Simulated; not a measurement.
# CsEuCl$_{3}$: single-point calculation

- system: CsEuCl$_{3}$ (P4mm, 5 atoms in the cell)
- method: DFT r2SCAN, scalar-relativistic, plane waves, PAW, spin-polarised

The structure derives from an entry of the Crystallography Open Database. Figures and captions count atoms from 1; the log counts them from 0 in places.

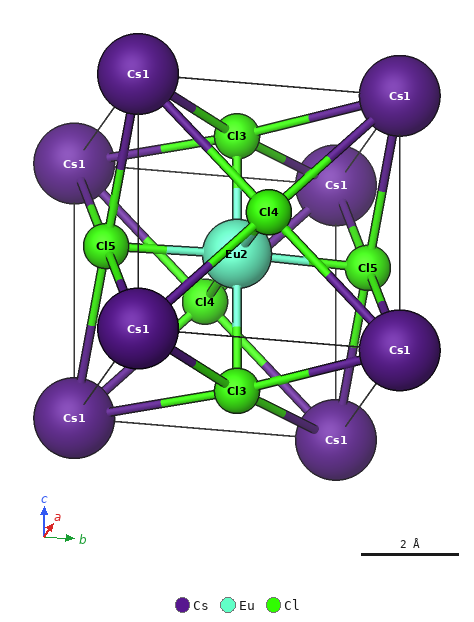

The structure as given in the input (ball-and-stick view of the cell of the calculation, seen at an oblique angle; atoms are numbered from 1 in the order of the input). An atom can appear more than once, as a periodic image.

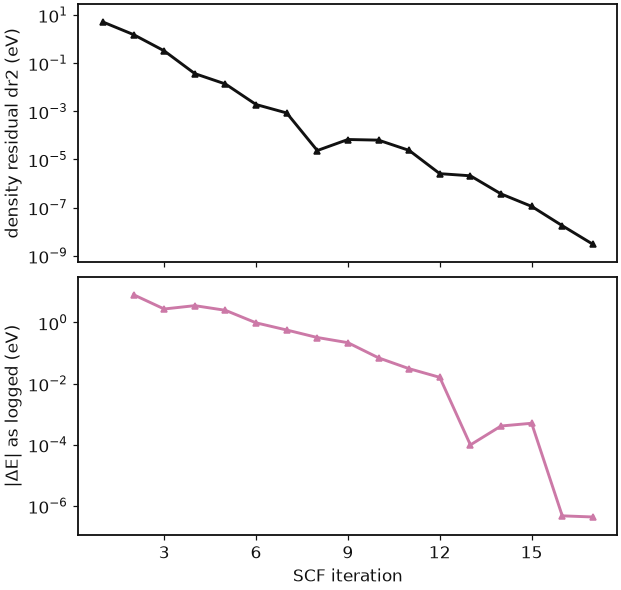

Convergence of the self-consistent field: density residual dr2 and size of the energy change against the SCF iteration. The residual comes down, with one marked jump up, by a factor of about 3, at step 9.

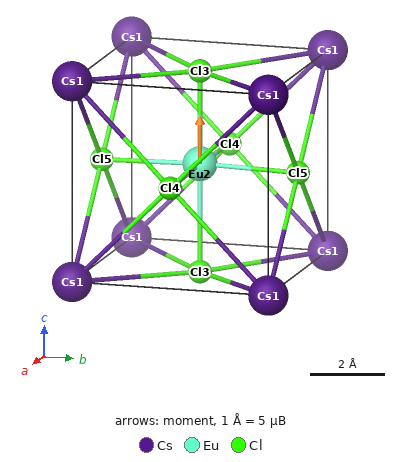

Magnetic moments of the sites as orange arrows (ball-and-stick view of the cell of the calculation, seen slightly off an axis; atoms are numbered from 1 in the order of the input); small moments hardly show. The run is collinear, so the axis drawn is arbitrary. Site moments: Eu2 (6.79 μB). They are counted near the atoms and needn't add up to the moment of the cell.

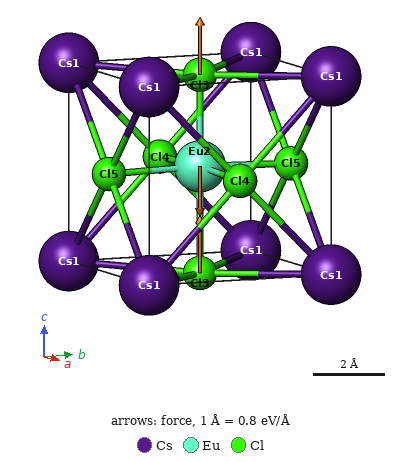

Forces on the atoms as orange arrows (ball-and-stick view of the cell of the calculation, seen slightly off an axis; atoms are numbered from 1 in the order of the input); the smallest are left out. The largest act on Cl3 (1.32 eV/Å); Eu2 (1.16 eV/Å). The geometry is not a stationary point of this energy.

The input that produced these results follows, with the program's output.

The input
```yaml
crystal:
  lattice:
    - [5.60656539, 0.0, 0.0]
    - [0.0, 5.60656539, 0.0]
    - [0.0, 0.0, 5.63766839]
  atoms:
    - { symbol: Cs, position: [0.0, 0.0, 0.0] }
    - { symbol: Eu, position: [0.5, 0.5, 0.512], spin: 7.0 }
    - { symbol: Cl, position: [0.5, 0.5, 0.974] }
    - { symbol: Cl, position: [0.0, 0.5, 0.5] }
    - { symbol: Cl, position: [0.5, 0.0, 0.5] }
basis:
  ecutwfc: 500
kpoints:
  mp_grid: { grid: [4, 4, 4] }
hamiltonian:
  xc: r2scan
scf:
  occupations: { method: gaussian, width: 0.1 }
  lower_state_search: "off"
output:
  forces: true
  stress: true
  eigenvalues: true
  populations: true
  hubbard: { sites: [{ species: Eu, l: f }] }
magnetization:
  spin_polarized: true
```

Launched with:
```bash
dft run input.yaml --threads 8 --pin off --max-ram 14336MiB --backend cpu --events-out ev --progress --plain --runs-dir out
```

The program's output
```
Eu: projections on atomic orbitals take those of the free atom [Kr 4d10] 4f7 5s2 5p6 5d0 6s2, of charge +0.00 (hamiltonian.pseudopotentials.projection_atoms); the dataset's partial waves leave at most 1.0e-3 of an orbital's norm unspanned inside its sphere
Engine: dft, x86_64-unknown-linux-gnu
Pseudopotentials: kind: paw
Pseudopotential: Cs, paw, valence charge 9, recommended cutoff 500 eV (meta_gga), Cs.paw
Pseudopotential: Eu, paw, valence charge 17, recommended cutoff 500 eV (meta_gga), Eu.paw
Pseudopotential: Cl, paw, valence charge 7, recommended cutoff 500 eV (meta_gga), Cl.paw
Functional definition: r2SCAN
  parameter k0 = 0.174
  parameter k1 = 0.065
  parameter a1 = 4.9479
  exchange = r2scan_x(k0 = k0, k1 = k1, a1 = a1)
  correlation = r2scan_c
Crystal: 5 atoms, lattice volume = 177.212 Å³
Basis set: ecut = 500 eV, 4489 PW (Γ), exchange–correlation on 180×180×180 points (64 copies of the dense FFT grid, shifted against one another)
Bands: 33, of which v1, the nominal top of the filled ones, is band 24 counted from 1 (23 counted from 0)
Symmetry: 8 space group operations
Space group: P4mm (ITA 99), of the structure as read, at distance tolerance 5.6e-5 Å
Magnetic group: BNS 99.163 (UNI 823), of the structure as read, at distance tolerance 5.6e-5 Å
k-points: 18 of 64 (time reversal used)
Non-local potential: Cs, projectors of the file, l = 0: 3, l = 1: 2, l = 2: 2, l = 3: 2
Non-local potential: Eu, projectors of the file, l = 0: 3, l = 1: 2, l = 2: 2, l = 3: 3
Non-local potential: Cl, projectors of the file, l = 0: 2, l = 1: 2, l = 2: 2
PAW form: soft (Blöchl's): semilocal exchange-correlation on the pseudo side does not see the compensation charge
PAW frozen core: Cs, regenerated for the run's functional (the file was generated under x = pbe(κ = 0.804, μ = 0.2195149727645171), c = pbe(β = 0.06672455060314922))
PAW frozen core: Eu, regenerated for the run's functional (the file was generated under x = pbe(κ = 0.804, μ = 0.2195149727645171), c = pbe(β = 0.06672455060314922))
PAW frozen core: Cl, regenerated for the run's functional (the file was generated under x = pbe(κ = 0.804, μ = 0.2195149727645171), c = pbe(β = 0.06672455060314922))
PAW one-centre angular grid: Cs, 302 points (default); XC on 160 Gauss nodes
PAW one-centre angular grid: Eu, 2702 points (default); XC on 160 Gauss nodes
PAW one-centre angular grid: Cl, 302 points (default); XC on 160 Gauss nodes
Initial density: superposition of atomic densities (chi_scale 0.1, normalization cell, long waves kept (reshape's long-wave potential 0.01 eV rms))
Starting moments: Σ|m| = 7 μB on 1 of 5 sites
Initial wavefunctions: pseudopotential atomic-orbital guess
Functional: x = r2scan, c = r2scan; τ floored in thin density (d = 2e-4 eV/Å³)
SCF iter   1: F=-17726.866066 eV  HF=-17726.484660 eV  |F-HF|=3.81e-1  |Δ(HF+E_count)|=         —  Δρ=1.59e-1 (↑1.59e-1 ↓1.16e-1)  dr2=5.11e0  dr2_τ=3.24e-1  dr2_m=3.03e1  M=7.000 μB ∫|m|=7.310 μB  β_m=1.00  ethr=3.10e-3  ⟨swp⟩=8.7  Hψ=5749  notcnv=0
preconditioner: auto → Resta (q_TF=auto, 2.187 Å⁻¹)  ε∞=3.8  [insulator: Δε(μ)=3.301 eV  Ē_g=10.500 eV  σ=0.100 eV  W_gap=1.00  n_scr=26 (ndim 8)  ℏωp=17.6 eV  f_vac=0.010  D(μ)=0.00/eV (n_scr^D=0)  ε∞_Penn≈3.8]
spin=Collinear: Resta preconditioning applied to the charge; magnetization (m = ρ↑ − ρ↓) channel mixes plain (no charge-response kernel on spin).
SCF iter   2: F=-17728.264685 eV  HF=-17718.392912 eV  |F-HF|=9.87e0  |Δ(HF+E_count)|=    8.09e0  Δρ=3.23e-2 (↑3.23e-2 ↓1.53e-2)  dr2=1.53e0  dr2_τ=6.80e-2  dr2_m=7.72e-1  M=7.000 μB ∫|m|=7.182 μB  β_m=1.00  ethr=3.10e-3  ⟨swp⟩=4.2  Hψ=3519  notcnv=0  defer=84  κ⁻¹=1.0e0(r=1)
SCF iter   3: F=-17728.646352 eV  HF=-17721.156479 eV  |F-HF|=7.49e0  |Δ(HF+E_count)|=    2.76e0  Δρ=5.51e-3 (↑5.51e-3 ↓4.25e-3)  dr2=3.24e-1  dr2_τ=3.34e-3  dr2_m=4.61e-3  M=7.000 μB ∫|m|=7.138 μB  β_m=1.00  ethr=3.10e-3  ⟨swp⟩=4.2  Hψ=3138  notcnv=0  defer=112  κ⁻¹=1.6e-2(r=2)
SCF iter   4: F=-17729.041193 eV  HF=-17724.706612 eV  |F-HF|=4.33e0  |Δ(HF+E_count)|=    3.55e0  Δρ=2.57e-3 (↑1.91e-3 ↓2.57e-3)  dr2=3.67e-2  dr2_τ=4.04e-3  dr2_m=2.35e-3  M=7.000 μB ∫|m|=7.128 μB  β_m=0.30  ethr=6.90e-4  ⟨swp⟩=3.7  Hψ=2966  notcnv=0  defer=104  κ⁻¹=1.4e-3(r=3)
SCF iter   5: F=-17729.212893 eV  HF=-17727.207836 eV  |F-HF|=2.01e0  |Δ(HF+E_count)|=    2.50e0  Δρ=3.87e-3 (↑3.87e-3 ↓3.10e-3)  dr2=1.36e-2  dr2_τ=2.69e-3  dr2_m=1.65e-2  M=7.000 μB ∫|m|=7.119 μB  β_m=0.30  ethr=7.81e-5  ⟨swp⟩=2.6  Hψ=2593  notcnv=0  defer=96  κ⁻¹=1.0e-3(r=4)
SCF iter   6: F=-17729.299171 eV  HF=-17728.181187 eV  |F-HF|=1.12e0  |Δ(HF+E_count)|=   9.73e-1  Δρ=3.41e-3 (↑3.41e-3 ↓3.19e-3)  dr2=1.91e-3  dr2_τ=1.81e-3  dr2_m=1.71e-2  M=7.000 μB ∫|m|=7.114 μB  β_m=0.30  ethr=2.89e-5  ⟨swp⟩=2.4  Hψ=2369  notcnv=0  defer=96  κ⁻¹=7.0e-5(r=5)
SCF iter   7: F=-17729.349071 eV  HF=-17728.747987 eV  |F-HF|=6.01e-1  |Δ(HF+E_count)|=   5.67e-1  Δρ=3.18e-3 (↑2.58e-3 ↓3.18e-3)  dr2=8.52e-4  dr2_τ=1.43e-3  dr2_m=1.34e-2  M=7.000 μB ∫|m|=7.111 μB  β_m=0.30  ethr=4.07e-6  ⟨swp⟩=3.0  Hψ=2482  notcnv=0  defer=96  κ⁻¹=1.2e-6(r=6)
SCF iter   8: F=-17729.373719 eV  HF=-17729.069632 eV  |F-HF|=3.04e-1  |Δ(HF+E_count)|=   3.22e-1  Δρ=2.76e-3 (↑2.76e-3 ↓2.75e-3)  dr2=2.34e-5  dr2_τ=8.54e-4  dr2_m=1.23e-2  M=7.000 μB ∫|m|=7.108 μB  β_m=1.20  ethr=1.81e-6  ⟨swp⟩=3.0  Hψ=2792  notcnv=0  defer=96
Mixer restart at iter 8: flushing history
spin-set hold released at iteration 8 (site moments contracting): the magnetisation degrees of freedom join the quasi-Newton model from the next iteration; the mixer history was flushed
SCF iter   9: F=-17729.396192 eV  HF=-17729.287639 eV  |F-HF|=1.09e-1  |Δ(HF+E_count)|=   2.18e-1  Δρ=5.10e-4 (↑4.05e-4 ↓5.10e-4)  dr2=6.72e-5  dr2_τ=4.35e-4  dr2_m=3.30e-4  M=7.000 μB ∫|m|=7.105 μB  β_m=1.20  ethr=4.97e-8  ⟨swp⟩=4.4  Hψ=3571  notcnv=0  defer=96  κ⁻¹=1.0e0(r=1)
SCF iter  10: F=-17729.400968 eV  HF=-17729.357156 eV  |F-HF|=4.38e-2  |Δ(HF+E_count)|=   6.95e-2  Δρ=2.45e-4 (↑1.71e-4 ↓2.45e-4)  dr2=6.33e-5  dr2_τ=2.64e-5  dr2_m=5.99e-5  M=7.000 μB ∫|m|=7.103 μB  β_m=1.20  ethr=4.97e-8  ⟨swp⟩=3.1  Hψ=2644  notcnv=0  defer=96  κ⁻¹=2.5e-2(r=2)
SCF iter  11: F=-17729.403002 eV  HF=-17729.387895 eV  |F-HF|=1.51e-2  |Δ(HF+E_count)|=   3.07e-2  Δρ=1.64e-4 (↑1.21e-4 ↓1.64e-4)  dr2=2.37e-5  dr2_τ=8.41e-6  dr2_m=2.90e-5  M=7.000 μB ∫|m|=7.102 μB  β_m=1.20  ethr=4.97e-8  ⟨swp⟩=3.0  Hψ=2535  notcnv=0  defer=96  κ⁻¹=1.7e-3(r=3)
SCF iter  12: F=-17729.404038 eV  HF=-17729.403864 eV  |F-HF|=1.74e-4  |Δ(HF+E_count)|=   1.60e-2  Δρ=5.71e-5 (↑5.71e-5 ↓2.15e-5)  dr2=2.56e-6  dr2_τ=3.45e-7  dr2_m=1.66e-6  M=7.000 μB ∫|m|=7.101 μB  β_m=1.20  ethr=4.97e-8  ⟨swp⟩=3.0  Hψ=2585  notcnv=0  defer=96  κ⁻¹=5.4e-4(r=4)
SCF iter  13: F=-17729.404047 eV  HF=-17729.403963 eV  |F-HF|=8.42e-5  |Δ(HF+E_count)|=   9.84e-5  Δρ=4.12e-5 (↑4.12e-5 ↓1.36e-5)  dr2=2.09e-6  dr2_τ=9.32e-8  dr2_m=4.48e-7  M=7.000 μB ∫|m|=7.101 μB  β_m=1.20  ethr=5.44e-9  ⟨swp⟩=2.0  Hψ=1928  notcnv=0  defer=96  κ⁻¹=1.5e-5(r=5)
SCF iter  14: F=-17729.404023 eV  HF=-17729.403553 eV  |F-HF|=4.69e-4  |Δ(HF+E_count)|=   4.09e-4  Δρ=2.03e-5 (↑1.58e-5 ↓2.03e-5)  dr2=3.70e-7  dr2_τ=3.12e-7  dr2_m=4.33e-7  M=7.000 μB ∫|m|=7.101 μB  β_m=1.20  ethr=4.44e-9  ⟨swp⟩=3.0  Hψ=2073  notcnv=0  defer=96  κ⁻¹=4.2e-6(r=6)
SCF iter  15: F=-17729.404056 eV  HF=-17729.404056 eV  |F-HF|=6.55e-8  |Δ(HF+E_count)|=   5.03e-4  Δρ=6.87e-6 (↑6.87e-6 ↓3.50e-6)  dr2=1.12e-7  dr2_τ=3.15e-9  dr2_m=1.58e-8  M=7.000 μB ∫|m|=7.101 μB  β_m=1.20  ethr=7.87e-10  ⟨swp⟩=3.1  Hψ=2699  notcnv=0  defer=96  κ⁻¹=1.2e-6(r=7)
SCF iter  16: F=-17729.404056 eV  HF=-17729.404056 eV  |F-HF|=3.95e-7  |Δ(HF+E_count)|=   4.70e-7  Δρ=1.97e-6 (↑1.69e-6 ↓1.97e-6)  dr2=1.77e-8  dr2_τ=8.07e-10  dr2_m=1.10e-9  M=7.000 μB ∫|m|=7.101 μB  β_m=1.20  ethr=2.13e-10  ⟨swp⟩=17.9  Hψ=7841  notcnv=0  κ⁻¹=9.4e-7(r=8)
SCF iter  17: F=-17729.404056 eV  HF=-17729.404056 eV  |F-HF|=1.08e-9  |Δ(HF+E_count)|=   4.31e-7  Δρ=8.34e-7 (↑8.34e-7 ↓5.07e-7)  dr2=2.99e-9  dr2_τ=8.82e-11  dr2_m=2.26e-10  M=7.000 μB ∫|m|=7.101 μB  ethr=3.76e-11  ⟨swp⟩=5.7  Hψ=4769  notcnv=0
SCF 1 converged in 17 iterations: F = -17729.404056 eV  dr2 = 2.99e-9
  greatest PAW one-centre occupation: 0.997 electrons in one spin orbital (limit 2), on the Eu atom at site 1 (counted from 0), in its partial waves of l = 0
this state was not tested for a lower state beside it, because the mixer in use, unlike msr1, does not test its closes by its own steps (another_mixer; see scf.mixing.algorithm and scf.lower_state_search)
SCF converged after 17 iterations
Magnetization: 7.0000 μB (27.0000 up, 20.0000 down)
Absolute magnetization: 7.1008 μB (∫|ρ↑−ρ↓|, with the PAW one-centre terms)
Spin contamination: 0.0101 ħ² per cell (⟨S²⟩ above its minimum at these occupations)
Per-site moments (μB) at R_I (Å): [(0.002226874383339409, 1.636449069705824), (6.78984355590403, 1.0743986534242498), (-0.015239949927980051, 1.0743986534242498), (-0.013736392810743955, 1.15669079794226), (-0.013736392810745875, 1.15669079794226)]
Free energy (F): -17729.404056 eV
Harris-Foulkes:  -17729.404056 eV  (|F-HF|=1.08e-9)
Internal energy: -17729.404056 eV  (E = F + TS)
E sigma→0 (E₀):  -17729.404056 eV
Fermi energy:    6.947761 eV
--- Per-component energies (eV) ---
  E_band       = -220.196001
  E_kinetic    = 976.569245
  E_local      = -3913.772975  (includes V_loc(G=0)·N_el)
  E_nonlocal   = 595.082098
  E_hartree    = 1541.361342
  E_xc         = -646.786814
  E_vxc        = -769.104838  (∫ρ·V_xc dr)
  E_paw        = -13505.107701  (= ΣΔE_a)
  E_vpaw       = -233.292043  (= ΣTr[D̂ρ^β])
  E_aug_tail   = 0.000113  (compensation charges beyond the density's cutoff)
  E_vtau       = 41.599208  (kinetic-family band-sum trace: ∫τ·v_τ [+ j·A + Jᵃ·Aᵃ] dr)
  E_ewald      = -2776.670766
  E_core_change = -0.078598  (= ΣΔE_core)
  E_smearing   = -0.000000  (= −TS)
  E_closure    = 0.000000  (closes the sum)
  Σ components = -17729.404056   (vs F -17729.404056, Δ=0.00e0)
--- Forces (eV/Å), atoms counted from 1 ---
  atom   1  Cs    -0.00000000    -0.00000000    -0.00488442
  atom   2  Eu    -0.00000000    -0.00000000    -1.15632253
  atom   3  Cl     0.00000000    -0.00000000     1.32465453
  atom   4  Cl    -0.00000000    -0.00000000    -0.08170969
  atom   5  Cl    -0.00000000     0.00000000    -0.08170969
  max |Σ_I F_I| component: 2.82e-5 eV/Å
--- Stress (GPa, compression-positive) ---
        0.297632       0.000000       0.000000
        0.000000       0.297632       0.000000
        0.000000       0.000000       1.310346
  P = ⅓ Tr σ = 0.6352 GPa (6.352 kbar)
--- Band table (eV; the first three rows and the last of 36) ---
  k-point 0 ↑: bands = ["-36.5075", "-17.9523", "-14.9579", "-14.8561", "-14.8561", "-11.4252", "-11.2176", "-11.1995", "-4.3974", "-4.3974", "-4.3952", "0.6639", "0.6639", "0.6727", "1.2105", "1.2105", "1.2493", "1.4090", "1.4341", "1.4341", "6.2680", "6.3093", "6.3093", "6.3096", "6.3992", "6.4042", "6.4042", "7.4786", "7.6779", "7.7120", "7.7120", "8.6321", "8.6567"]
  k-point 1 ↑: bands = ["-36.5074", "-17.9513", "-15.0284", "-14.8556", "-14.8556", "-11.3847", "-11.2165", "-11.0743", "-4.3901", "-4.3901", "-4.3886", "0.3606", "0.6912", "0.6912", "1.0800", "1.1102", "1.1102", "1.1935", "1.3943", "1.3943", "6.2640", "6.2736", "6.2736", "6.3092", "6.3261", "6.3867", "6.3867", "7.7860", "8.0949", "8.2797", "8.2797", "9.0449", "9.0529"]
  k-point 2 ↑: bands = ["-36.5073", "-17.9503", "-15.0946", "-14.8551", "-14.8551", "-11.3716", "-11.2154", "-10.9219", "-4.3828", "-4.3828", "-4.3819", "-0.0178", "0.7391", "0.7391", "0.8836", "0.9875", "0.9875", "1.1396", "1.3608", "1.3608", "6.2455", "6.2455", "6.2603", "6.2862", "6.3088", "6.3806", "6.3806", "7.9122", "9.0325", "9.0438", "9.0438", "9.2508", "9.5701"]
  k-point 17 ↓: bands = ["-32.7933", "-17.9457", "-12.9879", "-12.8522", "-12.8522", "-10.4121", "-10.4121", "-10.3750", "-4.4586", "-4.4586", "-4.4522", "-0.2919", "0.3251", "0.3374", "0.4950", "0.4950", "0.5196", "1.6740", "1.6740", "1.7110", "9.1665", "9.1905", "9.1905", "9.6241", "11.2850", "11.2901", "11.2901", "11.3293", "11.3391", "12.0088", "12.0088", "12.0241", "12.4612"]
--- Löwdin populations: 5 sites ---
  site symbol       q [e]    m [muB]
     0     Cs      8.1415     0.0028
     1     Eu     16.6164     7.0141
     2     Cl      7.3703    -0.0134
     3     Cl      7.3865    -0.0129
     4     Cl      7.3865    -0.0129
  spilling = 0.002103 (of n_electrons = 47.000000)
--- Occupation matrices: 1 shell (Löwdin-built; ε = 2.00e-2, provisional) ---
  Eu1 f_4F: site group C4v (4mm)
  Eu1 f_4F up     Tr n = 6.9699  λ = 0.993 0.994 0.994 0.997 0.997 0.997 0.998  [7× z3 0.14 (T1u 0.43) E(0.57)]
  Eu1 f_4F dn     Tr n = 0.0364  λ = 0.000 0.003 0.003 0.003 0.009 0.009 0.009  [7× z3 0.14 (T1u 0.43) E(0.57)]
  Tr n, λ and their labels are of the run-group-symmetrised matrices; stabiliser: 8 of 16 elements of G0×{1,Θ} (closed), max defect 4.0e-15 at τ = 4.2e-3
```

File populations.tsv
```
# site	symbol	l	j	q_up	q_dn
# orbitals = lowdin
# n_electrons = 47.000000
# spilling = 0.002103
# projection_atom_Eu: [Kr 4d10] 4f7 5s2 5p6 5d0 6s2
0	Cs	0_5S	-	0.986631	0.986398
0	Cs	0_6S	-	0.099675	0.097458
0	Cs	1_5P	-	2.985800	2.985500
1	Eu	0_5S	-	0.988779	0.990868
1	Eu	0_6S	-	0.183409	0.168320
1	Eu	1_5P	-	2.993115	2.989276
1	Eu	2_5D	-	0.680008	0.616262
1	Eu	3_4F	-	6.969930	0.036400
2	Cl	0_3S	-	0.910925	0.910906
2	Cl	1_3P	-	2.767512	2.780958
3	Cl	0_3S	-	0.912293	0.912342
3	Cl	1_3P	-	2.774498	2.787388
4	Cl	0_3S	-	0.912293	0.912342
4	Cl	1_3P	-	2.774498	2.787388
```

Key numbers

```json
{"quantity": "outcome", "value": "converged"}
{"quantity": "space group (tolerance 0.01 Å)", "value": "P4mm (99)"}
{"quantity": "electrons treated", "value": "47"}
{"quantity": "free energy", "value": "−17729.4041 eV"}
{"quantity": "Fermi energy", "value": "6.948 eV"}
{"quantity": "gap on the k-point mesh", "value": "1.07 eV"}
{"quantity": "net moment of the cell", "value": "7.00 μB"}
{"quantity": "integrated absolute moment", "value": "7.10 μB"}
{"quantity": "pressure", "value": "0.64 GPa"}
{"quantity": "largest force (length of the vector)", "value": "1.325 eV/Å"}
{"quantity": "hardware", "value": "8 threads of Intel Xeon (Granite Rapids), 32 GiB of memory available, shared host"}
{"quantity": "wall time", "value": "9.5 s (CPU time 63 s)"}
{"quantity": "peak memory", "value": "1.2 GiB"}
```

The electronic state found may not be the lowest one. Warnings of the run: the state was not tested for a lower one. Semilocal DFT without U tends to delocalise the f electrons of such compounds and to underestimate the gap.
